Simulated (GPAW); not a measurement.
# Cu K edge and coordination

What changes at the Cu K edge between sites of different coordination?

Each spectrum comes from a core-hole supercell calculation (GPAW, LDA, excited-electron core hole (neutral cell), supercells with 6.4 to 6.8 Å between holes, Gaussian full width 1.55 eV up to 4 eV, rising linearly to 3.5 eV at 25 eV). Logs are left out.

### 1. The absorbers

| crystal | absorber's surroundings | own zero (eV) | rising edge (eV) | first and strongest maxima up to 29 eV above its own zero, eV (height) |
| --- | --- | --- | --- | --- |
| Cu2S (C2/c) | 2 S at 2.25 Å and 1 S at 2.36 Å (distorted trigonal planar, site symmetry 2) | 8962.2 | 8964.4 | 7.0 eV (1.35), 10.0 eV (1.22), 19.6 eV (1.13) and 26.8 eV (1.16) |
| Cu2GeS3 (Imm2) | 2 S at 2.27 Å, 1 S at 2.28 Å and 1 S at 2.30 Å (tetrahedral, site symmetry m) | 8961.8 | 8964.8 | 5.0 eV (1.50), 9.0 eV (1.04), 13.6 eV (1.13) and 18.4 eV (1.20) |

The rising edge is the photon energy at which the scaled intensity last rises through 0.6 before the main maximum (total-energy differences, less 29.8 eV, the free-atom term for the hole's spin); it carries a common error. In the free atom LDA prices this hole about 18 eV below PBE, which is itself good to a few eV.

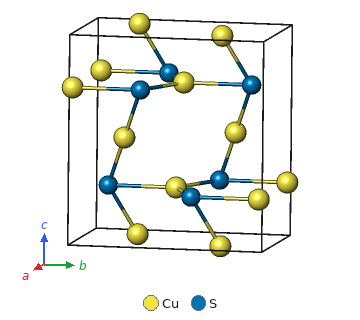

Cu2S (C2/c) (copper yellow, sulfur blue). Some periodic images of atoms are drawn too.

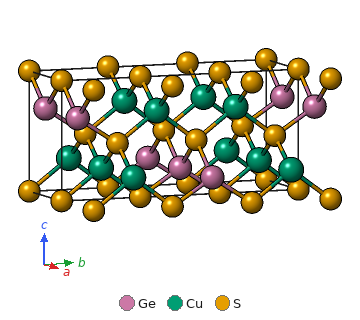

Cu2GeS3 (Imm2) (germanium pink, copper teal, sulfur orange). 2×1×1 conventional cells are drawn. Some periodic images of atoms are drawn too.

### 2. The spectra

Energy from 8961.8 eV, the lowest zero; each curve has a mean of 1 over its first 20 eV:

| E (eV) | Cu2S | Cu2GeS3 |
| --- | --- | --- |
| -2.0 | 0.00 | 0.00 |
| -0.5 | 0.06 | 0.03 |
| 1.0 | 0.44 | 0.24 |
| 2.5 | 0.60 | 0.52 |
| 4.0 | 0.73 | 1.17 |
| 5.5 | 0.92 | 1.44 |
| 7.0 | 1.32 | 0.96 |
| 8.5 | 1.14 | 1.01 |
| 10.0 | 1.20 | 1.00 |
| 11.5 | 1.13 | 1.03 |
| 13.0 | 1.06 | 1.12 |
| 14.5 | 1.07 | 1.12 |
| 16.0 | 1.11 | 1.11 |
| 17.5 | 1.05 | 1.18 |
| 19.0 | 1.09 | 1.19 |
| 20.5 | 1.12 | 1.10 |
| 22.0 | 1.04 | 1.00 |
| 23.5 | 0.98 | 0.97 |
| 25.0 | 1.04 | 0.97 |
| 26.5 | 1.15 | 0.99 |
| 28.0 | 1.13 | 1.07 |
| 29.5 | 1.02 | 1.19 |

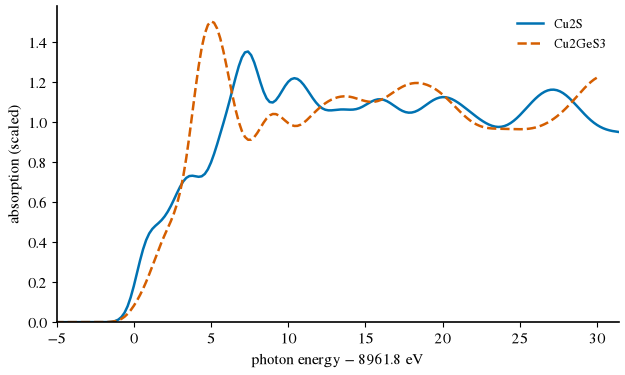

The Cu K edges.

### 3. Reading

After the best relative shift (up to 4 eV allowed) the shapes differ by 17 % r.m.s. (of the curve's own r.m.s. level). Between 0 and 29 eV on the axis shown, they part most near 4.8 eV, where Cu2GeS3 (Imm2) is higher by 0.7. The rising edges span 0.4 eV, lowest for Cu2S (C2/c). A K edge sees empty p states on the absorber.

The script folds with a Gaussian, whereas the core hole's own line is a Lorentzian, so the onset is too steep and the first peak too high. Lifetime broadening is put in by hand, and intensities beyond about 20 eV depend on it. Meshes are coarse enough for small ripples in Cu2S (C2/c). Some cells keep the holes under 6.5 Å apart, so shapes are probably not fully converged. Cu2S (C2/c) has several inequivalent sites of the absorber; only the listed one is shown, while a measurement adds them all. The structures are entries of the Materials Project (computed), used as given.

Wall times in the study that this comes from, which may hold more runs than are used here (GPAW, LDA), on shared hosts:

| run | formula | atoms | k-mesh | cutoff | spectrum's k-mesh | empty bands | core hole | hardware | wall time |
| --- | --- | --- | --- | --- | --- | --- | --- | --- | --- |
| SCF | Cu2GeS3 | 6 | 8×8×8 | 500 eV | – | – | – | 4 MPI ranks of Arm Neoverse V2 | 2.1 min |
| SCF | Cu2GeS3 | 12 | 5×5×4 | 500 eV | – | – | – | 4 MPI ranks of Arm Neoverse V2 | 1.8 min |
| core-level spectrum | Cu2GeS3 | 12 | 5×5×4 | 500 eV | 6×6×5 | 133 | XCH | 4 MPI ranks of Arm Neoverse V2 | 11 min |
| SCF | Cu2S | 6 | 7×7×4 | 430 eV | – | – | – | 4 MPI ranks of Intel Xeon 6975P-C (Granite Rapids) | 23 s |
| SCF | Cu2S | 18 | 3×3×3 | 430 eV | – | – | – | 4 MPI ranks of Intel Xeon 6975P-C (Granite Rapids) | 52 s |
| core-level spectrum | Cu2S | 18 | 3×3×3 | 430 eV | 3×3×3 | 176 | XCH | 4 MPI ranks of Intel Xeon 6975P-C (Granite Rapids) | 2.1 min |

[Hosts, paths, dates, database ids (printed as entryN), source tags and the programs' standing remarks are cut or masked in the printed files.]
